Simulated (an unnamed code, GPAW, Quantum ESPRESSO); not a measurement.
# Angle-resolved view of monolayer T-CdI2, part 2 of 7

Aim: the bands that angle-resolved photoemission would see on monolayer T-CdI2, and the vacuum level.

unnamed code, Quantum ESPRESSO 7.5 and GPAW 26.7.0; DFT, PBEsol, plane-wave PAW, default files, scalar-relativistic (the session's first sound run).

So far, gap on the k-mesh (eV): step 2 (the crystal that the slab is cut from) 2.27.

**3. Relaxation**

System of this step: CdI2. The cell holds 3 atoms: 2 I and 1 Cd. Cell: a = 4.286 Å, b = 4.286 Å, c = 18.443 Å, α = 90.0°, β = 90.0°, γ = 120.0°. It derives from CdI2. How the cell was made: sheets cut from a layered crystal; 1 sheet. Regions: L1, 1 atom (1 I); L2, 1 atom (1 Cd); L3, 1 atom (1 I). Vacuum lies along c.

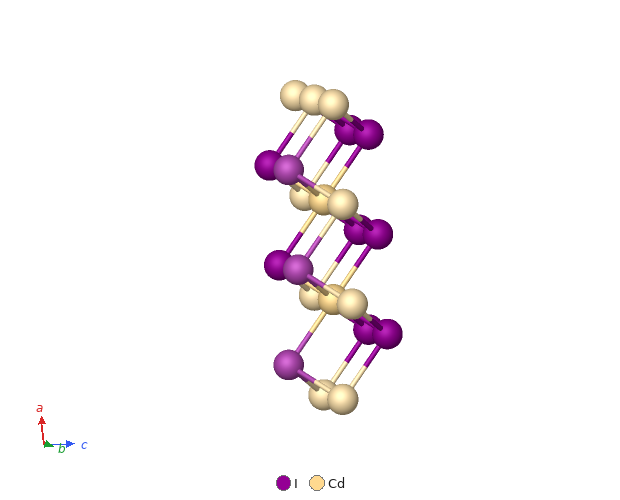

The cell of this step (iodine purple, cadmium orange). 2×1×1 cells are drawn. Some periodic images of atoms are drawn too.

The cut or typed positions aren't at rest, and spectra shift with geometry, so the relaxation comes first. A dispersion term is on.

input.yaml

```yaml
crystal:
  lattice:
    - [4.286228007, 0.0, 0.0]
    - [-2.143114004, 3.711982341, 0.0]
    - [0.0, 0.0, 18.4434457856]
  atoms:
    - { symbol: I, position: [0.0, 0.0, 0.593351476] }
    - { symbol: Cd, position: [0.333333333, 0.666666667, 0.500056065] }
    - { symbol: I, position: [0.666666667, 0.333333333, 0.406648524] }
kpoints:
  mp_grid: { grid: [6, 6, 1] }
scf:
  occupations: { method: fermi_dirac, width: 0.02 }
  n_extra_bands: 8
hamiltonian:
  xc: pbesol
  pseudopotentials: { kind: paw }
  dispersion: d3bj
output:
  forces: true
  write_potential: true
  volumetric_format: []
relax:
  f_tol: 0.03
  max_steps: 45
```

Run with:

```console
$ dft run input.yaml --threads 4 --pin off --max-ram 12288MiB --backend cpu --events-out ev --progress --plain --runs-dir out
```

Numbers of over 12 decimals in the logs are rounded to 6 here.

What it wrote:

```text
[...]
Crystal: 3 atoms, lattice volume = 293.443 Å³
Basis set: ecut = 420 eV, 5707 PW (Γ), exchange–correlation on 60×60×250 points (8 copies of the dense FFT grid, shifted against one another)
Bands: 35, of which v1, the nominal top of the filled ones, is band 27 counted from 1 (26 counted from 0)
Symmetry: 6 space group operations
[...]
k-points: 7 of 36 (time reversal used)
[...]
SCF iter   1: F=—  HF=-23050.890056 eV  |F-HF|=—  |Δ(HF+E_count)|=         —  Δρ=1.89e-3  dr2=9.86e-3  ethr=1.77e-3  ⟨swp⟩=10.7  Hψ=1329  notcnv=0
[...]
SCF iter   6: F=-23050.887909 eV  HF=-23050.887911 eV  |F-HF|=2.55e-6  |Δ(HF+E_count)|=   3.97e-6  Δρ=1.35e-5  dr2=3.23e-6  ethr=1.04e-8  ⟨swp⟩=9.3  Hψ=1642  notcnv=0
SCF 1 converged in 6 iterations: F = -23050.887909 eV  dr2 = 3.23e-6
[...]
relax step   1: F+E_penalty+E_count = -23050.88790881 eV  Δ(F+E_penalty+E_count) = +0.000e0 eV  max|allowed force component| = 2.806e-1 eV/Å  Δτ_max = 0.0000 Å  (6 SCF iters, dr2 threshold 2.25e-5 eV, accepted)
[...]
iter 1 solved again at ethr=7.50e-6 eV; its pass at ethr=3.10e-3 eV (dr2=4.05e-3 eV) is discarded
SCF iter   1: F=—  HF=-23050.899204 eV  |F-HF|=—  |Δ(HF+E_count)|=         —  Δρ=1.64e-3  dr2=6.39e-3  ethr=7.50e-6  ⟨swp⟩=2.3  Hψ=1033  notcnv=0  defer=18
eigensolver tolerance schedule calibrated: the retry pair's looser diagonalisation under-reported the residual by θ = 0.37 (0.14/decade); ethr = c·dr2/N_el runs at the constant in force after the calibration composes with the one it found (an armed cap, an earlier calibration), c = 5.1e-2
[...]
SCF iter   2: F=—  HF=-23050.897737 eV  |F-HF|=—  |Δ(HF+E_count)|=   1.47e-3  Δρ=7.94e-4  dr2=1.07e-3  ethr=6.06e-6  ⟨swp⟩=2.7  Hψ=316  notcnv=0  defer=18
[...]
SCF iter   5: F=-23050.897513 eV  HF=-23050.897515 eV  |F-HF|=2.14e-6  |Δ(HF+E_count)|=   2.47e-6  Δρ=1.98e-5  dr2=3.55e-6  ethr=4.67e-9  ⟨swp⟩=11.3  Hψ=1736  notcnv=0
SCF 2 converged in 5 iterations: F = -23050.897513 eV  dr2 = 3.55e-6
  Residual-converged pass: ⟨swp⟩=1.0  Hψ=273  notcnv=0  max |occ|·‖R‖ = 7.0e-9 eV (tolerance 1.0e-8 eV)  dr2=3.55e-6  dr2_onsite=7.93e-8  max |Δocc| = 0.0e0
relax step   2: F+E_penalty+E_count = -23050.89751266 eV  Δ(F+E_penalty+E_count) = -9.604e-3 eV  max|allowed force component| = 1.878e-1 eV/Å  Δτ_max = 0.0943 Å  (5 SCF iters, dr2 threshold 4.92e-6 eV, accepted)
SCF iter   1: F=—  HF=-23050.904625 eV  |F-HF|=—  |Δ(HF+E_count)|=         —  Δρ=6.82e-4  dr2=1.01e-3  ethr=2.05e-5  ⟨swp⟩=5.9  Hψ=711  notcnv=0  defer=18
[...]
SCF iter   4: F=-23050.904160 eV  HF=-23050.904160 eV  |F-HF|=7.42e-8  |Δ(HF+E_count)|=   5.18e-6  Δρ=2.12e-5  dr2=1.49e-6  ethr=4.08e-9  ⟨swp⟩=9.1  Hψ=1699  notcnv=0
SCF 3 converged in 4 iterations: F = -23050.904160 eV  dr2 = 1.49e-6
relax step   3: F+E_penalty+E_count = -23050.90415982 eV  Δ(F+E_penalty+E_count) = -6.647e-3 eV  max|allowed force component| = 1.557e-2 eV/Å  Δτ_max = 0.0392 Å  (4 SCF iters, dr2 threshold 2.20e-6 eV, accepted)
[...]
SCF iter   4: F=-23050.904160 eV  HF=-23050.904160 eV  |F-HF|=1.17e-8  |Δ(HF+E_count)|=   6.98e-8  Δρ=1.47e-6  dr2=1.56e-8  ethr=1.85e-10  ⟨swp⟩=9.3  Hψ=1351  notcnv=0
SCF 4 converged in 4 iterations: F = -23050.904160 eV  dr2 = 1.56e-8
relax step   4: F+E_penalty+E_count = -23050.90416025 eV  Δ(F+E_penalty+E_count) = -4.277e-7 eV  max|allowed force component| = 1.524e-2 eV/Å  Δτ_max = 0.0000 Å  (4 SCF iters, accepted)
NSCF: frozen V_eff on 7 k-points
the band table was solved once a step of the walk had ended and its energy, with any forces and stress, was formed, with the checks that follow a solve (1467 applications of the Hamiltonian). They found nothing against the state; the energy, forces and stress were not computed again (output.eigenvalues in the input reference)
SCF converged after 4 iterations
Free energy (F): -23050.904160 eV
[...]
Internal energy: -23050.904160 eV  (E = F + TS)
E sigma→0 (E₀):  -23050.904160 eV
Fermi energy:    -0.605055 eV
[...]
--- Forces (eV/Å), atoms counted from 1 ---
  atom   1  I      0.00000000     0.00000000    -0.01513225
  atom   2  Cd    -0.00000000    -0.00000000    -0.00010918
  atom   3  I     -0.00000000    -0.00000000     0.01524352
  max |Σ_I F_I| component: 2.09e-6 eV/Å
--- Band table (eV; the first three rows and the last of 7) ---
  k-point 0: bands = [... 23 lower, -2.1929, -2.1929, -1.8959, -1.8959, 0.9991, 2.5011, 4.1778, 4.2521, ... 4 higher]
  k-point 1: bands = [... 23 lower, -2.5466, -2.5442, -2.4576, -1.8831, 1.5023, 3.1716, 3.9106, 4.3994, ... 4 higher]
  k-point 2: bands = [... 23 lower, -3.2482, -3.0573, -2.2821, -1.9786, 1.0440, 3.3235, 4.4123, 5.1367, ... 4 higher]
  k-point 6: bands = [... 23 lower, -4.1993, -3.8342, -2.3669, -2.3669, 1.3826, 4.4423, 4.4423, 5.8181, ... 4 higher]
--- Relaxed structure (4 steps of the walk, 4 accepted, 0 SCFs on fresh bases) ---
  F+E_penalty+E_count = -23050.90416025 eV   max|allowed force component| = 1.524e-2 eV/Å
  atoms:
    - { symbol: I, position: [-4.703246632540869e-19, -9.40649326508175e-19, 0.590398] }
    - { symbol: Cd, position: [0.333333, 0.666667, 0.500019] }
    - { symbol: I, position: [0.666667, 0.333333, 0.409639] }
```

It took 4.4 s on 4 threads of Intel Xeon Platinum 8488C (Sapphire Rapids), shared host; peak memory 0.73 GiB.

The steps of the relaxation:

```
step  energy less that of the first step (eV)  largest force component (eV/Å)
   1                                   0.0000                          0.2806
   2                                  -0.0096                          0.1878
   3                                  -0.0163                          0.0156
   4                                  -0.0163                          0.0152
```

The run keeps the 6 symmetry operations that it works with, so distortions that break them were not tested.

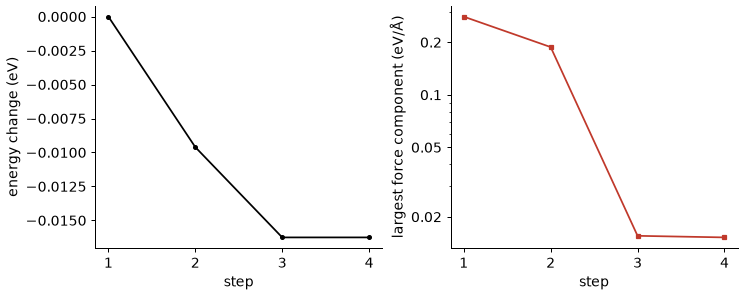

Energy and largest force along the relaxation.

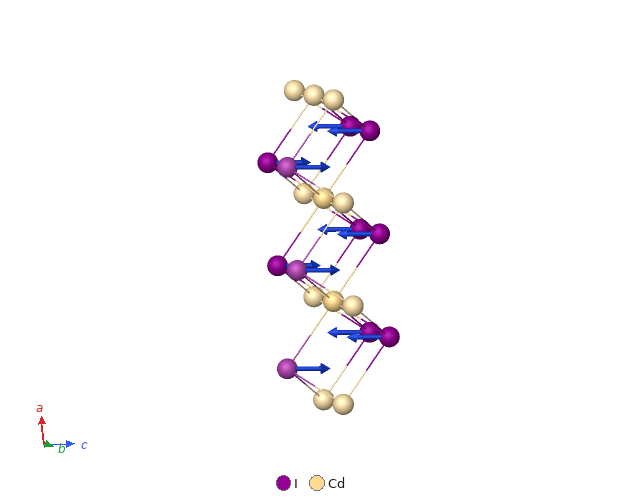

Displacements in the relaxation, exaggerated; the longest in the cell stands for 0.06 Å. 2×1×1 cells are drawn. Some periodic images of atoms are drawn too.

The atoms that moved most (Å):

```
atom     dx     dy      dz  length
  I3  0.000  0.000   0.055   0.055
  I1  0.000  0.000  -0.054   0.054
```

Final coordinates:

```xyz
3
Lattice="4.2862 0.0000 0.0000 -2.1431 3.7120 0.0000 0.0000 0.0000 18.4434" Properties=species:S:1:pos:R:3
I     0.0000    0.0000   10.8890
Cd    0.0000    2.4747    9.2221
I     2.1431    1.2373    7.5552
```

This step gave:

- free energy: -23050.9042 eV
- Fermi energy: -0.6051 eV
- symmetry operations: 6
- gap on the k-mesh: 2.539 eV
- ionisation potential, upper face: 6.412 eV
- upper vacuum level less the lowest empty level (Kohn–Sham affinity): 3.873 eV
- ionisation potential, lower face: 6.412 eV

The relaxation ends 5.4 meV an atom lower, with a largest force component of 0.015 eV/Å.

**4. Bands by layer**

The main run: bands along the zone's path, the projected DOS and the planar potential.

input.yaml

```yaml
crystal:
  lattice:
    - [4.2862280073, 3.0e-10, 0.0]
    - [-2.1431140039, 3.7119823406, 0.0]
    - [0.0, 0.0, 18.4434457856]
  atoms:
    - { symbol: I, position: [0.0, 0.0, 0.5903979419] }
    - { symbol: Cd, position: [0.3333333333, 0.6666666667, 0.5000188407] }
    - { symbol: I, position: [0.6666666667, 0.3333333333, 0.4096392823] }
kpoints:
  mp_grid: { grid: [6, 6, 1] }
scf:
  occupations: { method: fermi_dirac, width: 0.02 }
  n_extra_bands: 8
hamiltonian:
  xc: pbesol
  pseudopotentials: { kind: paw }
output:
  forces: true
  write_potential: true
  volumetric_format: []
  efg: { contact_densities: true }
  dos:
    projected: true
    de: 0.05
    e_range: [-30, 12]
    method: { smearing: { sigma: 0.12, scheme: gaussian } }
  eigenstates:
    kpoints:
      - [0.33333333, 0.33333333, 0.0]
      - [0.31666667, 0.31666667, 0.0]
      - [0.3, 0.3, 0.0]
      - [0.28333333, 0.28333333, 0.0]
      - [0.26666667, 0.26666667, 0.0]
      - [0.25, 0.25, 0.0]
      # [... 40 more points ...]
      - [0.36666667, 0.26666667, 0.0]
      - [0.35, 0.3, 0.0]
    e_range: [-8.0, 6.0]
    unfold:
      supercell_matrix: [[1, 0, 0], [0, 1, 0], [0, 0, 1]]
      layers:
        axis: 3
        edges: [0.19276, 0.432234, 0.467487, 0.53255, 0.567776, 0.807277]
```

What it wrote:

```text
Warning: the atoms were moved onto the symmetric positions of the space group found under crystal.symmetry.tolerance 1.0e-5 (fractional; no operation is sought that the atoms, as they stand in a round, miss by more than twice it, and no atom is moved by as much as it), and the run uses the moved positions. Before a round's move an operation carried an atom to 5.62e-6 Å from where it should land, the largest such dist [...]
[...]
Crystal: 3 atoms, lattice volume = 293.443 Å³
Basis set: ecut = 420 eV, 5707 PW (Γ), exchange–correlation on 60×60×250 points (8 copies of the dense FFT grid, shifted against one another)
Bands: 35, of which v1, the nominal top of the filled ones, is band 27 counted from 1 (26 counted from 0)
Symmetry: 12 space group operations
[...]
k-points: 7 of 36
[...]
SCF iter   1: F=—  HF=-23050.288236 eV  |F-HF|=—  |Δ(HF+E_count)|=         —  Δρ=1.94e-3  dr2=9.85e-3  ethr=1.77e-3  ⟨swp⟩=11.4  Hψ=1377  notcnv=0
[...]
SCF iter   8: F=-23050.286454 eV  HF=-23050.286454 eV  |F-HF|=7.82e-10  |Δ(HF+E_count)|=   1.93e-8  Δρ=3.20e-7  dr2=2.89e-10  ethr=2.43e-11  ⟨swp⟩=10.4  Hψ=1485  notcnv=0
SCF 1 converged in 8 iterations: F = -23050.286454 eV  dr2 = 2.89e-10
[...]
SCF converged after 8 iterations
an eigenvalue changed by more than its tolerance at an iteration that met the thresholds in force, so the SCF went on 1 time: the last check found none over its tolerance
Free energy (F): -23050.286454 eV
[...]
Internal energy: -23050.286454 eV  (E = F + TS)
E sigma→0 (E₀):  -23050.286454 eV
Fermi energy:    -0.605012 eV
[...]
--- Forces (eV/Å), atoms counted from 1 ---
  atom   1  I      0.00000000    -0.00000000     0.02996535
  atom   2  Cd     0.00000000     0.00000000     0.00000000
  atom   3  I      0.00000000     0.00000000    -0.02996535
  max |Σ_I F_I| component: 4.63e-18 eV/Å
[...]
atom   1  I  V_zz =   -10.091025   η = 0.0000   by run symmetry: allowed
            electrostatic potential = -8879.128763 V   contact ρ = 1601686.930828 e/Å³
  atom   2  Cd V_zz =    +0.591894   η = 0.0000   by run symmetry: allowed
            electrostatic potential = -7694.841666 V   contact ρ = 1034362.203385 e/Å³
  atom   3  I  V_zz =   -10.091025   η = 0.0000   by run symmetry: allowed
            electrostatic potential = -8879.128763 V   contact ρ = 1601686.930828 e/Å³
--- Band table (eV; the first three rows and the last of 7) ---
  k-point 0: bands = [... 23 lower, -2.1929, -2.1929, -1.8959, -1.8959, 0.9991, 2.5011, 4.1773, 4.2520, ... 4 higher]
  k-point 1: bands = [... 23 lower, -2.5466, -2.5442, -2.4576, -1.8831, 1.5023, 3.1716, 3.9106, 4.3993, ... 4 higher]
  k-point 2: bands = [... 23 lower, -3.2482, -3.0573, -2.2821, -1.9786, 1.0441, 3.3235, 4.4123, 5.1365, ... 4 higher]
  k-point 6: bands = [... 23 lower, -4.1993, -3.8341, -2.3668, -2.3668, 1.3826, 4.4423, 4.4423, 5.8181, ... 4 higher]
```

Elapsed: 5.7 s, on 4 threads; peak memory 0.83 GiB.

Numbers from this step:

```yaml
free_energy: -23050.2865 eV
fermi_energy: -0.6050 eV
symmetry_operations: 12
share_of_occupied_states_in_no_projected_shell: 0.0095 of the occupied states in the window
```

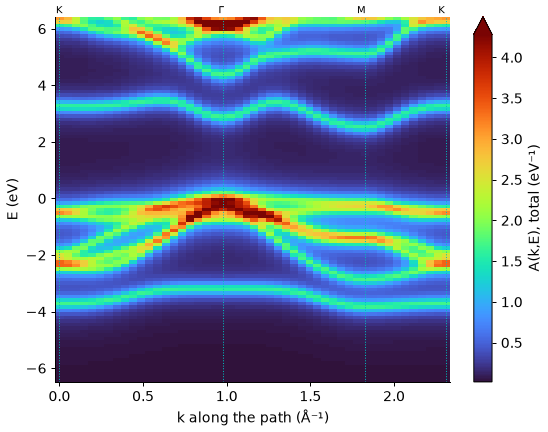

A(k,E), total over k along the path and E. Zero: valence-band maximum.

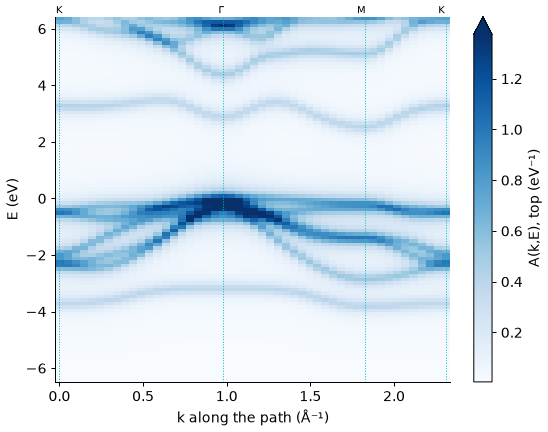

A(k,E), top over k along the path and E. Zero: valence-band maximum.

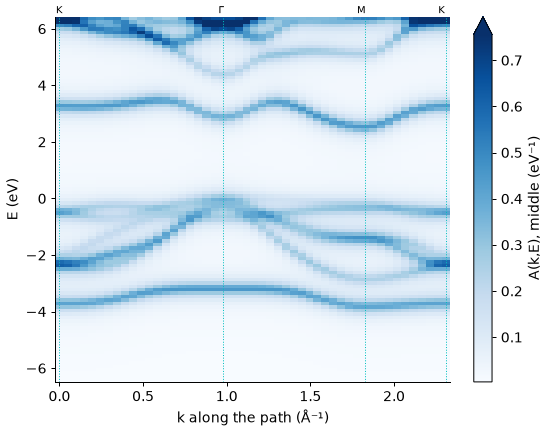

A(k,E), middle over k along the path and E. Zero: valence-band maximum.

Peaks of A(k,E) at the labelled points: for each region the eleven nearest the zero at most, each over 6 % of that point's highest, and the highest may be left out; weight and spread sum the levels within three half widths or 0.3 eV, so near peaks share levels. Peaks of the spectral function, the first 40 of 55 rows:

```
point  weight on  E (eV)  A (1/eV)  weight near the peak  rms spread of levels (eV)
    K      total   -3.72     1.689                     1                          0
    K      total    -2.3      3.63                     3                      0.172
    K      total   -0.48     3.263                     2                          0
    K      total    3.26      1.62                     1                          0
    K      total    6.32     3.192                     2                          0
    K        top   -3.72     0.378                 0.219                          0
    K        top    -2.3     1.055                 0.928                      0.178
    K        top      -2     0.826                 0.928                      0.178
    K        top   -0.48     1.048                 0.643                          0
    K        top    3.26     0.435                 0.268                          0
    K        top    6.32     0.793                 0.496                          0
    K     middle   -3.72     0.415                 0.251                          0
    K     middle   -2.32     0.656                 0.431                        0.1
    K     middle   -0.48     0.439                 0.268                          0
    K     middle    3.26     0.442                 0.274                          0
    K     middle    6.32     1.032                 0.648                          0
    Γ      total   -3.18     1.634                     1                          0
    Γ      total   -0.28     4.587                     5                       0.25
    Γ      total   -0.06     4.428                     4                      0.148
    Γ      total    2.88      1.68                     1                          0
    Γ      total    4.38     1.723                     1                          0
    Γ      total    6.14     6.072                     4                      0.052
    Γ        top   -3.18     0.395                 0.239                          0
    Γ        top   -0.28     1.606                 1.716                      0.242
    Γ        top   -0.06     1.557                 1.417                      0.148
    Γ        top    2.88     0.383                 0.225                          0
    Γ        top    4.38      0.47                 0.276                          0
    Γ        top    6.14     1.412                 0.926                      0.049
    Γ     middle   -3.18     0.466                 0.291                          0
    Γ     middle   -0.66     0.265                 0.237                       0.19
    Γ     middle   -0.04     0.375                   0.3                      0.145
    Γ     middle    2.88     0.369                 0.225                          0
    Γ     middle    4.38     0.227                 0.128                          0
    Γ     middle    6.18     1.209                 0.766                      0.027
    M      total   -3.82     1.689                     1                          0
    M      total   -2.84     1.741                     1                          0
    M      total    -1.4     3.317                     2                      0.012
    M      total   -0.26     2.665                     2                        0.1
    M      total    2.54     1.641                     1                          0
    M      total    5.12     1.699                     1                          0
```

The DOS has structure finer than the step of the table below, so its rows give means over 1 eV, whole bins alone (the curve runs from -13.7 to 7.35 eV). Peaks (eV: height): total -11.3: 12.4, -7.2: 31.0, -0.5: 8.38, 7.1: 9.43; I 5p -2.5: 2.95, -1.8: 4.25, -1.3: 5.64, -0.5: 8.08; Cd 4d -7.2: 30.3; I 5s -11.3: 11.8; Cd 5s -3.7: 1.37, 2.6: 0.400, 3.1: 1.76, 3.4: 1.43.

* holds the states left over by the projection beside any projected weight of its own. Table of DOS by E, zero at the valence-band maximum; means over each step; values in states/eV/cell:

```
E (eV)   total    I 5p    Cd 4d     I 5s    Cd 5s   Cd 5p*
   -13       0       0        0        0        0        0
   -12    1.10  0.0100  0.00912    0.987   0.0951  0.00129
   -11    2.90  0.0114   0.0874     2.77   0.0284  0.00514
   -10       0       0        0        0        0        0
    -9       0       0        0        0        0        0
    -8   0.476  0.0136    0.461  0.00151   1.4e-4   4.9e-4
    -7    9.52   0.156     9.27   0.0897  0.00487  0.00664
    -6       0       0        0        0        0        0
    -5       0       0        0        0        0        0
    -4    1.14   0.666   0.0140   0.0275    0.422  0.00706
    -3    1.61    1.23   0.0132   0.0644    0.264   0.0326
    -2    2.35    2.22   0.0217  0.00583  0.00878   0.0887
    -1    3.85    3.70   0.0460  0.00604  0.00974   0.0954
     0    3.05    2.96   0.0739   7.1e-4  0.00161   0.0161
     1       0       0        0        0        0        0
     2  0.0608  0.0215   1.1e-4   5.2e-4   0.0332  0.00544
     3    1.80   0.681  0.00160   0.0354    0.921    0.166
     4   0.182  0.0518   8.9e-5  0.00459   0.0674   0.0584
     5   0.842  0.0209   5.2e-5  0.00276   0.0227    0.796
     6    3.88  0.0924   5.1e-4  0.00298   0.0284     3.76
```

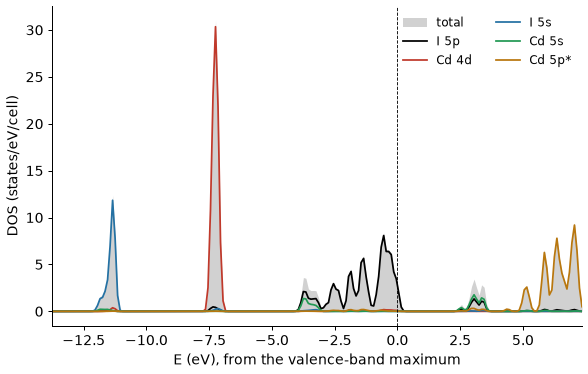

DOS against E.

Sums over each group's atoms; a table of it gives point samples, which can step over narrow peaks. The DOS of the group by E, zero at the valence-band maximum; values in states/eV:

```
E (eV)  layer 2: Cd 4d  layer 1: I 5p  layer 3: I 5p  layer 1: I 5s  layer 3: I 5s  layer 2: Cd 5s
   -12          4.2e-4        0.00271        0.00271          0.260          0.260          0.0877
   -10               0              0              0              0              0               0
    -8               0              0              0              0              0               0
    -6               0              0              0              0              0               0
    -4         0.00794          0.140          0.140        0.00364        0.00364           0.176
    -2          0.0237           1.15           1.15        0.00241        0.00241          0.0113
     0          0.0710           1.29           1.29         5.3e-5         5.3e-5          1.7e-4
     2               0              0              0              0              0          8.3e-6
     4               0              0              0              0              0          1.7e-6
     6          4.2e-4         0.0547         0.0547        0.00278        0.00278          0.0603
```

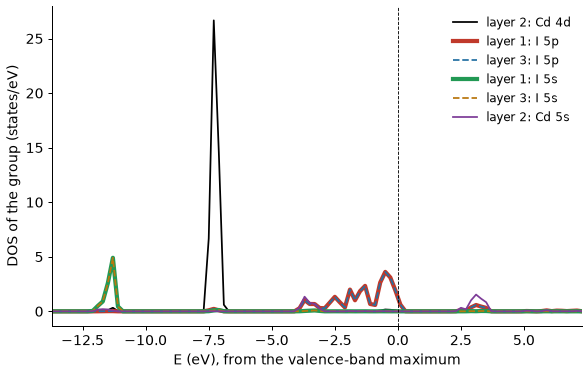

DOS of the group against E.

This run's widths, added to any smearing of the DOS itself: Gaussian 0.45 eV, Lorentzian 0.05 eV plus 0.05 an eV of depth. Intensity against binding energy, zero at the valence-band maximum; values in % of the maximum within 13 eV:

```
binding energy (eV)  21.2 eV  40.8 eV  900 eV  1486.7 eV  5414.7 eV
                  0     49.2     3.61    7.58       11.0       39.3
                  2     38.2     2.60    5.74       8.43       30.9
                  4     9.80     1.36    2.56       3.47       12.3
                  6     2.01     4.69    4.76       4.80       5.29
                  8     6.14     16.0    16.1       16.2       16.9
                 10    0.404     1.04    1.63       1.96       6.46
                 12        -    0.871    4.29       6.19       32.2
```

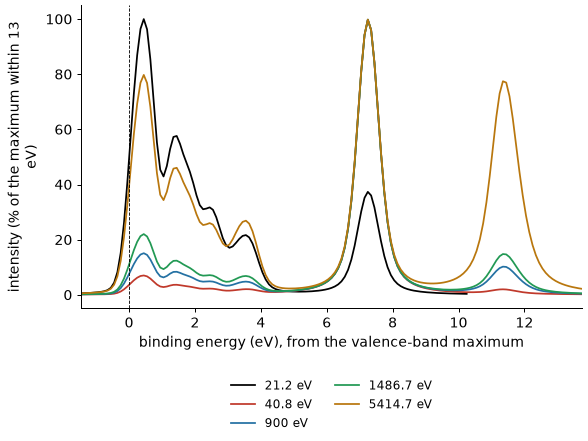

Intensity against binding energy.

(Part 2 of 7 ends here.)

[Logs are printed without paths, hosts, clocks, repeated set-up lines and the standing remarks that a program may print on its own settings, such as how far it seeks lower states.]

[Hosts, paths, dates, database ids (printed as entryN), source tags and the programs' standing remarks are cut or masked in the printed files.]

[Maps of the electrostatic potential energy from the unnamed code leave out the sawtooth potential of an applied field or a dipole correction, so their vacuum need not be flat; work functions include it.]
